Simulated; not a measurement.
Li8Nb7O24: single-point calculation (part 1 of 2)

The run: single-point calculation of Li8Nb7O24 (defect cell, 39 atoms in the cell). Method and program: DFT PBE, scalar-relativistic, plane waves, PAW, spin-polarised.

The structure derives from an entry of the Crystallography Open Database. Figures and captions count atoms from 1; the log counts them from 0 in places.

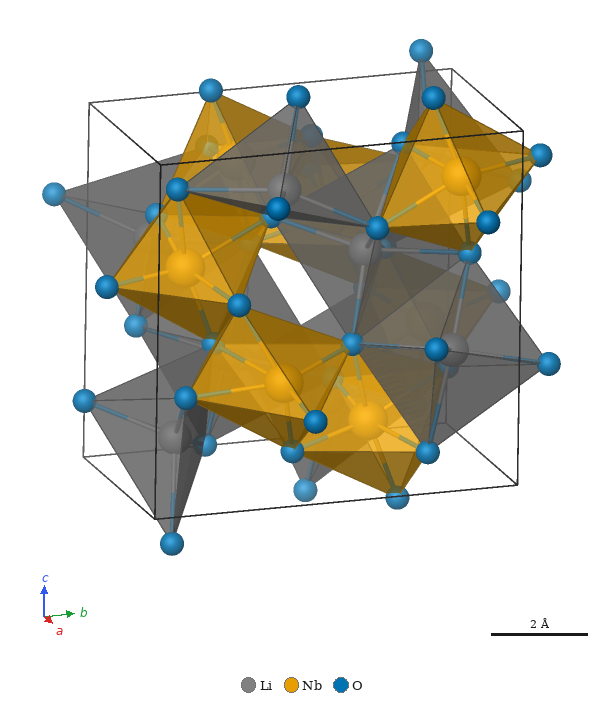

Figure 1. The structure as given in the input (polyhedral view of the cell of the calculation, seen slightly off an axis; polyhedra are completed across the faces of the cell).

### Summary

```tsv
quantity	value
outcome	converged
electrons treated	259
free energy	−47149.0768 eV
Fermi energy	5.823 eV
gap on the k-point mesh	0.49 eV
net moment of the cell	5.00 μB
integrated absolute moment	5.51 μB
largest force (length of the vector)	0.040 eV/Å
hardware	4 threads of Intel Xeon @ 2.50GHz (Skylake/Cascade Lake), 32 GiB of memory available, shared host
wall time	53 s (CPU time 3.4 min)
peak memory	2.5 GiB
```

Notes on the run: the state was not tested for a lower one.

### Input
```yaml
crystal:
  lattice:
    - [-5.212, -3.00915, 4.785333]
    - [5.212, -3.00915, 4.785333]
    - [0.0, 6.018299, 4.785333]
  atoms:
    - { symbol: Li, position: [0.3244203448, 0.3255483144, 0.3152534523] }
    - { symbol: Li, position: [0.8538388465, 0.8423521215, 0.3710499741] }
    - { symbol: Li, position: [0.8413039482, 0.3753913136, 0.8650518127] }
    - { symbol: Li, position: [0.3585373127, 0.8688182267, 0.8547965739] }
    - { symbol: Li, position: [0.6356047579, 0.1242634987, 0.155082489] }
    - { symbol: Li, position: [0.1419509611, 0.6465750846, 0.1309344561] }
    - { symbol: Li, position: [0.138860756, 0.1464321625, 0.6285146116] }
    - { symbol: Li, position: [0.6332953492, 0.6435886687, 0.6349515849] }
    - { symbol: Nb, position: [0.6335718841, 0.6580556313, 0.1522601754] }
    - { symbol: Nb, position: [0.6525903562, 0.1424069307, 0.63514259], spin: -0.01 }
    - { symbol: Nb, position: [0.1478062561, 0.6401837939, 0.6455230548], spin: -0.01 }
    - { symbol: Nb, position: [0.8748020227, 0.3751224231, 0.3263121972], spin: -0.02 }
    - { symbol: Nb, position: [0.33310318, 0.872015669, 0.3555258003], spin: -0.01 }
    - { symbol: Nb, position: [0.3760769828, 0.332698546, 0.8706507026], spin: -0.02 }
    - { symbol: Nb, position: [0.8632024466, 0.8590080546, 0.8617904612] }
    - { symbol: O, position: [0.0916697777, 0.4214767057, 0.2509195235], spin: 0.03 }
    - { symbol: O, position: [0.5790855301, 0.8850623716, 0.2713681808], spin: 0.01 }
    - { symbol: O, position: [0.5944712891, 0.3883612993, 0.7466350605], spin: 0.02 }
    - { symbol: O, position: [0.094421789, 0.8886738396, 0.7691754841], spin: 0.01 }
    - { symbol: O, position: [0.2569553383, 0.0882180574, 0.4076212504], spin: 0.06 }
    - { symbol: O, position: [0.7538983882, 0.5872333546, 0.3951422778], spin: 0.01 }
    - { symbol: O, position: [0.7713634242, 0.0943835158, 0.8818033831], spin: 0.01 }
    - { symbol: O, position: [0.2508192029, 0.564486036, 0.8960710659], spin: 0.35 }
    - { symbol: O, position: [0.4246160125, 0.2506102948, 0.0852417975], spin: 0.03 }
    - { symbol: O, position: [0.8865388209, 0.7737854191, 0.094636304], spin: 0.01 }
    - { symbol: O, position: [0.8986806124, 0.2437189113, 0.5626254493], spin: 0.39 }
    - { symbol: O, position: [0.3813070502, 0.7466753584, 0.5876340831], spin: 0.04 }
    - { symbol: O, position: [0.8691816215, 0.1073011141, 0.308758262], spin: 0.99 }
    - { symbol: O, position: [0.407640182, 0.6039604578, 0.2362127527], spin: 0.22 }
    - { symbol: O, position: [0.4218265743, 0.1080550607, 0.7478266108], spin: 0.02 }
    - { symbol: O, position: [0.9146961521, 0.6194180071, 0.7473916994], spin: 0.01 }
    - { symbol: O, position: [0.7536051164, 0.4266367918, 0.1074816738], spin: 0.01 }
    - { symbol: O, position: [0.2706289155, 0.8606103689, 0.1109321846], spin: 0.62 }
    - { symbol: O, position: [0.2316245842, 0.4044081996, 0.606571522], spin: 0.34 }
    - { symbol: O, position: [0.737836309, 0.9100697893, 0.6183505755], spin: 0.01 }
    - { symbol: O, position: [0.6087647571, 0.2327437398, 0.4042404761], spin: 0.32 }
    - { symbol: O, position: [0.0998560803, 0.7505534285, 0.4245371629], spin: 0.01 }
    - { symbol: O, position: [0.1097828207, 0.3049989883, 0.8663699763], spin: 1.0 }
    - { symbol: O, position: [0.6110831075, 0.7469335962, 0.9206100242], spin: 0.01 }
magnetization:
  spin_polarized: true
basis:
  ecutwfc: 420
  fft_grid_basis: typed
kpoints:
  mp_grid: { grid: [3, 3, 3] }
hamiltonian:
  xc: pbe
  pseudopotentials: { kind: paw }
scf:
  occupations: { method: gaussian, width: 0.05 }
  n_extra_bands: 17
output:
  forces: true
  stress: false
  eigenvalues: true
  bader: false
  write_density: false
  volumetric_format: npy
  populations: true
  band_densities: [{ e_range: [-0.84, -0.23] }, { e_range: [0.23, 0.84] }]
  dos:
    e_range: [-30, 8]
    de: 0.02
    method: { smearing: { sigma: 0.03, scheme: gaussian } }
    projected: { site_lists: { Li: [Li], Nb: [Nb], O: [O] } }
checkpoint:
  read: start.run
  write: ck
  compress: false
  write_wavefunctions: false
  write_every: 100000
```

Launched with:
```bash
dft run input.yaml --threads 4 --pin off --max-ram 10240MiB --backend cpu --events-out ev --progress --plain --runs-dir out
```

### The program's output
```
Warning: the band count 147 (scf.n_extra_bands) hosts the net moment |M| = 4.4600 μB (N_el = 259) but caps the reachable moment at 2·n_bands − N_el = 35.0000 μB, below the 171 bands that the automatic rule leaves for it — a moment growing past the seed, or the majority channel's smearing tail, pins there with fewer empty majority states than that count leaves; raise or omit scf.n_extra_bands unless the cap is intended
Warning: checkpoint.read: spin seed differs: saved 701468b7f011…, current 45c9077109d1…; the loaded state replaces the seed-built initial guess (but the starting_ns of a DFT+U solve that opens without the state's occupation matrices), so the run may converge into the producing seed's basin, or, where the symmetry group that follows from this deck's starting moments and starting_ns does not hold the saved magnetisation, lose that magnetisation at its first build. Where atoms have moved since the state was saved, this difference can also decide whether moments are moved with them. A self-consistent run of this deck without the state starts from its starting moments and, under a DFT+U term, its starting_ns
scf.n_extra_bands = 17 over 130 filled bands (N_el = 259.0): the run solves 147 bands
Engine: dft, x86_64-unknown-linux-gnu
Pseudopotentials: kind: paw
Pseudopotential: Li, paw, valence charge 3, recommended cutoff 420 eV (normal), Li.paw
Pseudopotential: Nb, paw, valence charge 13, recommended cutoff 420 eV (normal), Nb.paw
Pseudopotential: O, paw, valence charge 6, recommended cutoff 420 eV (normal), O.paw
Functional definition: PBE
  parameter kappa = 0.804
  parameter beta = 0.06672455060314922
  exchange = pbe_x(kappa = kappa, mu = beta*pi^2/3)
  correlation = pbe_c(beta = beta)
Crystal: 39 atoms, lattice volume = 450.310 Å³
Basis set: ecut = 420 eV, 8769 PW (Γ), exchange–correlation on 108×108×108 points (8 copies of the dense FFT grid, shifted against one another)
Bands: 147, of which v1, the nominal top of the filled ones, is band 130 counted from 1 (129 counted from 0)
Symmetry: 1 space group operations
Space group: P1 (ITA 1), of the structure as read, at distance tolerance 7.7e-5 Å
Magnetic group: BNS 1.1 (UNI 1), of the structure as read, at distance tolerance 7.7e-5 Å
k-points: 14 of 27 (time reversal used)
Non-local potential: Li, projectors of the file, l = 0: 3, l = 1: 2, l = 2: 1
Non-local potential: Nb, projectors of the file, l = 0: 3, l = 1: 2, l = 2: 2, l = 3: 1
Non-local potential: O, projectors of the file, l = 0: 2, l = 1: 2, l = 2: 1
PAW form: soft (Blöchl's): semilocal exchange-correlation on the pseudo side does not see the compensation charge
PAW one-centre angular grid: Li, 110 points (default); XC on 64 Gauss nodes
PAW one-centre angular grid: Nb, 590 points (default); XC on 64 Gauss nodes
PAW one-centre angular grid: O, 110 points (default); XC on 64 Gauss nodes
Initial density: read from a saved state, or passed on in memory by an earlier SCF of this step, an earlier step, the calling program or the single point that the run made first
Stability of the state it starts from, as read at its close in the collinear treatment: not read negative (Ritz values of 1 − χ₀K, real part plus size of imaginary part, from 1.0 to 1.1, by its mixing steps under no symmetry); its run was given moments
Starting moments: Σ|m| = 4.6 μB on 29 of 39 sites; this step starts from the density that it was given
Initial wavefunctions: pseudopotential atomic-orbital guess
Functional: x = pbe(κ = 0.804, μ = 0.2195149727645171), c = pbe(β = 0.06672455060314922)
iter 1 solved again at ethr=1.03e-7 eV; its pass at ethr=3.10e-3 eV (dr2=2.67e-4 eV) is discarded
SCF iter   1: F=—  HF=-47149.075846 eV  |F-HF|=—  |Δ(HF+E_count)|=         —  Δρ=9.34e-7 (↑9.03e-7 ↓9.34e-7)  dr2=1.62e-8  dr2_m=1.74e-10  M=5.000 μB ∫|m|=5.512 μB  β_m=0.30  ethr=1.03e-7  ⟨swp⟩=4.0  Hψ=26937  notcnv=0
eigensolver tolerance schedule: the retry pair's looser diagonalisation over-reported the residual by 16460.44 of it (diagonalisation noise at 1.20 of the residual, at the tolerance the schedule requests for it); recorded, not acted on — ethr = c·dr2/N_el stays at c = 1.0e-1
preconditioner: auto → Resta (q_TF=auto, 2.488 Å⁻¹)  ε∞=7.2  [insulator: Δε(μ)=0.486 eV  Ē_g=9.584 eV  σ=0.050 eV  W_gap=1.00  n_scr=110 (ndim 8)  ℏωp=23.9 eV  f_vac=0.050  D(μ)=0.00/eV (n_scr^D=0)  ε∞_Penn≈7.2]
spin=Collinear: Resta preconditioning applied to the charge; magnetization (m = ρ↑ − ρ↓) channel mixes plain (no charge-response kernel on spin).
SCF iter   2: F=—  HF=-47149.076815 eV  |F-HF|=—  |Δ(HF+E_count)|=   9.69e-4  Δρ=6.53e-7 (↑5.65e-7 ↓6.53e-7)  dr2=6.96e-9  dr2_m=3.22e-10  M=5.000 μB ∫|m|=5.512 μB  β_m=0.29  ethr=6.25e-12  ⟨swp⟩=6.1  Hψ=15829  notcnv=0
SCF iter   3: F=-47149.076815 eV  HF=-47149.076815 eV  |F-HF|=4.95e-10  |Δ(HF+E_count)|=  2.98e-10  Δρ=3.76e-7 (↑3.37e-7 ↓3.76e-7)  dr2=2.42e-9  dr2_m=1.61e-10  M=5.000 μB ∫|m|=5.512 μB  ethr=2.69e-12  ⟨swp⟩=1.0  Hψ=8344  notcnv=0
SCF 1 converged in 3 iterations: F = -47149.076815 eV  dr2 = 2.42e-9
  greatest PAW one-centre occupation: 1.000 electrons in one spin orbital (limit 2), on the Li atom at site 5 (counted from 0), in its partial waves of l = 0
SCF converged after 3 iterations
Magnetization: 5.0000 μB (132.0000 up, 127.0000 down)
Absolute magnetization: 5.5148 μB (∫|ρ↑−ρ↓|, with the PAW one-centre terms)
Spin contamination: 0.0339 ħ² per cell (⟨S²⟩ above its minimum at these occupations)
Per-site moments (μB) at R_I (Å): [(0.0015339162179457257, 0.8106253549855982), (-0.0012192020856899, 0.8360818673269903), (-0.000862677251109545, 0.8205348912339643), (-0.0005275462556073019, 0.8363168344666522), (0.0008009358633011673, 0.789715551068449), (-0.0007802828562935754, 0.8028422056693667), (0.00015389644619914018, 0.7952753032045434), (5.099583372343998e-6, 0.8488715816610051), (-0.0007501444139923747, 0.7716409307978398), (-0.0077785735710946685, 0.7685704829075825), (-0.008023365705493161, 0.7783409723513635), (-0.017930725136320293, 0.7320855836456802), (-0.01382814327683921, 0.7354634665801506), (-0.019279667058225685, 0.7324563554092508), (-0.0002638896300298673, 0.7727937776987913), (0.03393654584921427, 0.7320855836456802), (0.012477300389911591, 0.8070525273260751), (0.02368812298408589, 0.7937881029106018), (0.011352527390021266, 0.7776525489737105), (0.0641908857159351, 0.7354634665801506), (0.011032009811830496, 0.7846824905084578), (0.01422961420453701, 0.7846259249013067), (0.3541736687338478, 0.8135565196269943), (0.02890655857352698, 0.7324563554092508), (0.010363081888306772, 0.7727937776987913), (0.3919135280819517, 0.8334665950246838), (0.0381891387184, 0.827243176630924), (0.9858269376397283, 0.8518964105681402), (0.21676066084486084, 0.7716409307978398), (0.016032737913045242, 0.7997003856785141), (0.014061893047127556, 0.7881007626923071), (0.012994768253190616, 0.8165148128282999), (0.615913115333755, 0.8155646635452685), (0.3444461536805953, 0.7890391260488021), (0.013604688318339924, 0.7685704829075825), (0.3209741474241735, 0.7834464763243928), (0.013348162141079003, 0.7783409723513635), (0.9984290337273317, 0.8575099982653336), (0.011280463976090619, 0.7720353138078606)]
Free energy (F): -47149.076815 eV
Harris-Foulkes:  -47149.076815 eV  (|F-HF|=4.95e-10)
Internal energy: -47149.076815 eV  (E = F + TS)
E sigma→0 (E₀):  -47149.076815 eV
Fermi energy:    5.823135 eV
--- Per-component energies (eV) ---
  E_band       = -2322.859514
  E_kinetic    = 7127.597904
  E_local      = -18796.153424  (includes V_loc(G=0)·N_el)
  E_nonlocal   = 1694.795385
  E_hartree    = 6602.854083
  E_xc         = -3087.105870
  E_vxc        = -3860.820868  (∫ρ·V_xc dr)
  E_paw        = -25460.740987  (= ΣΔE_a)
  E_vpaw       = -1694.045256  (= ΣTr[D̂ρ^β])
  E_aug_tail   = 0.058463  (compensation charges beyond the density's cutoff)
  E_ewald      = -15230.382369
  E_smearing   = -0.000000  (= −TS)
  E_closure    = 0.000000  (closes the sum)
  Σ components = -47149.076815   (vs F -47149.076815, Δ=0.00e0)
```
